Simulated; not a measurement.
# Cu2GeTe3: unfolded bands, part 2 of 2

Aim: the bands of Cu2GeTe3 unfolded onto the small cell's zone, to see what the superstructure does to them. Spin–orbit coupling is left out of the bands unless a step names it.

DFT, LDA, plane-wave PAW, default files, scalar-relativistic.

So far: Starting point; Unfolding onto the small cell.

### Step 2. Unfolding onto the small cell (continued)

The intensity has structure finer than the step of the table below, so its rows give means over 2.5 eV, whole bins alone (the curve runs from -26.9 to 1.38 eV). Peaks (eV: height): Ge K-beta valence -11.62: 26.4, -3.92: 99.9; Ge K-beta valence, E along x -3.92: 98.4; Ge K-beta valence, E along y -11.53: 31.8, -3.92: 101; Ge K-beta valence, E along z -4.03: 101; Ge L3-N1 -12.43: 38.4, -8.32: 99.8.

Shapes are the site's partial DOS without matrix elements, which overweights lines from ligand s bands. Table of intensity by emission energy less the core level's binding energy, zero at the Fermi level; means over each step; values in % of the unpolarised maximum:

```tsv
emission energy less the core level's binding energy (eV)	Ge K-beta valence	Ge K-beta valence, E along x	Ge K-beta valence, E along y	Ge K-beta valence, E along z	Ge L3-N1	Cu L-alpha
-25.0	0.738	0.696	0.778	0.740	0.448	0.0617
-22.5	1.01	0.952	1.07	1.02	0.658	0.0789
-20.0	1.51	1.41	1.60	1.52	1.07	0.105
-17.5	2.59	2.42	2.76	2.60	2.13	0.147
-15.0	6.13	5.81	6.43	6.14	7.29	0.232
-12.5	20.1	17.5	22.7	20.2	30.4	0.568
-10.0	17.5	14.1	20.5	17.9	33.7	0.759
-7.5	20.6	20.1	20.5	21.2	58.6	1.68
-5.0	74.4	73.9	74.7	74.5	9.57	13.9
-2.5	73.4	75.2	73.7	71.2	12.5	65.2
0.0	27.7	27.4	27.1	28.2	5.84	10.4
```

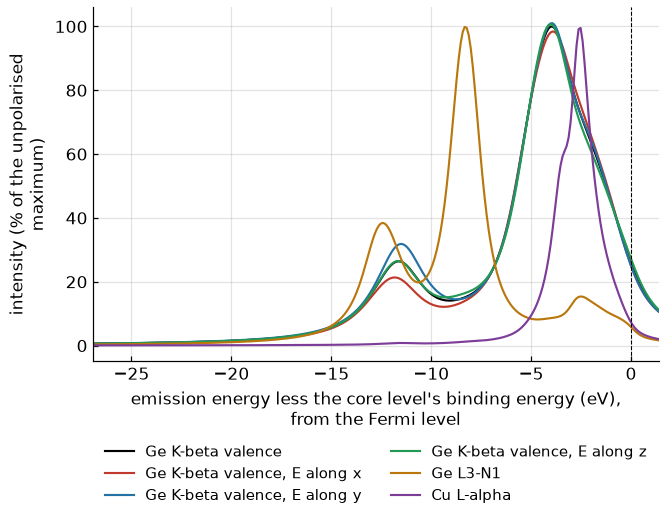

Intensity against emission energy less the core level's binding energy.

Sums over each group's atoms; left-over states aren't shared out by site. Site centres, by row:

```tsv
group	element	shell	occupied states	centre of occupied part (eV)	centre up to the window's top (eV)
Te1	Te	5s	1.8	-10.98	-9.828
Te1	Te	5p	4.221	-3.596	-2.132
Te1	Te	4d	0.002955	-5.654	-2.637
Te2	Te	5s	3.6	-10.76	-9.642
Te2	Te	5p	8.844	-3.26	-2.044
Te2	Te	4d	0.006625	-5.264	-2.779
Ge4	Ge	4s	1.579	-8.719	-6.846
Ge4	Ge	4p	2.421	-4.874	-0.7576
Ge4	Ge	3d	9.998	-25.41	-25.41
Cu5	Cu	4s	1.449	-6.448	-1.171
Cu5	Cu	3d	19.62	-2.703	-2.637
```

The spectra weight each projected shell by its atomic cross section (Dirac–Hartree–Slater) and angular factor, for linear light with the analyser at 0° from the polarisation. Broadening, on top of any smearing of the DOS itself: a Gaussian of 0.45 eV and a Lorentzian of 0.05 eV plus 0.08 times the binding energy (full widths), Fermi edge at 20 K. Curves are cut 10 eV under the photon energy, above any shell that the free atom's threshold puts out of reach, or at the lower edge of the window: 11.2 eV at 21.2 eV, 26.9 eV at 150 eV, 26.9 eV at 1253.6 eV, 26.9 eV at 1486.7 eV and 26.9 eV at 9251.7 eV. A star in tables and legends marks shells that hold the states left over by the projection (0.8 % of the filled ones), a stand-in for orbitals that the files don't project on. Dipole terms alone, which is rough above 3 keV; no background, satellites or final-state effects.

How the area divides among the shells (%):

```tsv
shell	21.2 eV	150 eV	1253.6 eV	1486.7 eV	9251.7 eV
Te 5s	0.1	1.6	9.9	12.2	46.9
Te 5p	75.5	0.9	16.5	20.1	35.9
Ge 4s	0.0	0.5	2.6	3.2	8.7
Ge 4p	6.2	0.2	1.8	2.0	1.2
Ge 3d	0.0	36.0	36.5	33.2	2.6
Cu 4s	0.1	0.2	0.9	1.1	2.8
Cu 3d	18.0	60.5	31.5	27.9	1.8
```

States with weight above 0.08 nearest the zero at Γ of the zone, within the window kept, -8.7 to 3.3 eV (levels that the program groups as degenerate share a row):

```tsv
E (eV)	weight, total
-2.65	0.58
-2.58	0.35
-2.47	0.29
-0.56	0.48
0.06	0.85
0.18	0.86
0.26	0.83
1.50	0.48
2.31	0.67
2.69	0.48
```

States with weight above 0.08 nearest the zero at X of the zone, within the window kept, -8.7 to 3.3 eV (levels that the program groups as degenerate share a row):

```tsv
E (eV)	weight, total
-2.85	0.54
-2.65	0.32
-2.59	0.60
-2.46	0.14
-2.28	0.51
-1.82	0.60
-1.59	0.37
-1.37	0.09
0.61	0.50
1.40	0.86
```

States with weight above 0.08 nearest the zero at U of the zone, within the window kept, -8.7 to 3.3 eV (levels that the program groups as degenerate share a row):

```tsv
E (eV)	weight, total
-2.54	0.37
-2.47	0.29
-2.37	0.41
-1.95	0.39
-1.70	0.40
-1.02	0.10
-0.66	0.14
0.40	0.29
1.87	0.44
2.29	0.31
```

States with weight above 0.08 nearest the zero at K of the zone, within the window kept, -8.7 to 3.3 eV (levels that the program groups as degenerate share a row):

```tsv
E (eV)	weight, total
-2.54	0.47
-2.53	0.52
-2.34	0.39
-2.04	0.42
-1.77	0.47
-1.59	0.23
-1.14	0.21
0.50	0.25
1.61	0.25
2.03	0.65
```

The DOS rests on a finite mesh, so a small value at the Fermi level is uncertain. At the Fermi level the DOS is 0.95 states/eV a cell, and on the broadened curves Te 5p holds 61 % of the total there.

### Step 3. What came out

```
least gap of the main run, on its meshes and path                                                       : under 0.05 eV or none
weight of the stored levels near the edges (6 eV each way at most) held by levels of under half a state : 53 %, in 16.1 levels a point
strongest listed peak within 13 eV of the zero, at 1486.7 eV                                            : 2.5 eV binding, mostly Cu 3d
strongest listed peak within 13 eV of the zero, at 21.2 eV                                              : 3.5 eV binding, mostly Te 5p
Cu 3d centre of the filled part                                                                         : -2.70 eV (9.8 states an atom)
```

In words: In Cu2GeTe3, 9 % of the unfolded weight of the stored levels near the edges (6 eV each way at most) lies in levels of weight 0.8 or more, which follow one band of the small cell, and 53 % in levels under 0.5; close or degenerate levels can share a band's weight without a visible splitting, and the cell has no clear gap on its mesh. At 21.2 eV the valence spectrum has its highest listed peaks within 10.8 eV at 1.1 eV (Te 5p), 2.5 eV (Cu 3d) and 3.5 eV (Te 5p). At 1486.7 eV the valence spectrum has its highest listed peaks within 13 eV at 2.5 eV (Cu 3d), 3.5 eV (Cu 3d) and 11.7 eV (Te 5s). The shell named is the one with most of the intensity, cross sections included, not always the one with most states there. In the main run, from 1486.7 eV towards hard X-rays the Te 5s share grows by 35 points, as its cross section falls more slowly with photon energy than those of the shells it gains on. The structure comes from a computed Materials Project entry, not from a measurement. Semilocal functionals put filled localised shells such as Ge 3d too near the top of the filled states. Spin–orbit coupling is left out, which matters for the heavy atoms here. The small cell is a construct: the lattice that results if the sites told apart by the superstructure are taken as alike. No such crystal need exist. Point labels of the unfolded spectra are those of the small cell's ideal zone; band tables of other cells use their own zones, and a strained cell shifts the points a little. In an ordered cell, fractional weights come from the new period, which folds the small cell's bands onto each other and mixes them.

Measured cost: 10 min on 2 threads of Arm Neoverse N1, shared host (SCF, states at listed k-points, bands and DOS, LDA, Cu2GeTe3, 6 atoms, k-mesh 10×10×10, cutoff 420 eV, dense mesh 14×14×14).

[Logs are printed without paths, hosts, clocks, repeated set-up lines and the standing remarks that a program may print on its own settings, such as how far it seeks lower states.]

[Hosts, paths, dates, database ids (printed as entryN), source tags and the programs' standing remarks are cut or masked in the printed files.]

[Maps of the electrostatic potential energy from the program leave out the sawtooth potential of an applied field or a dipole correction, so their vacuum need not be flat; work functions include it.]
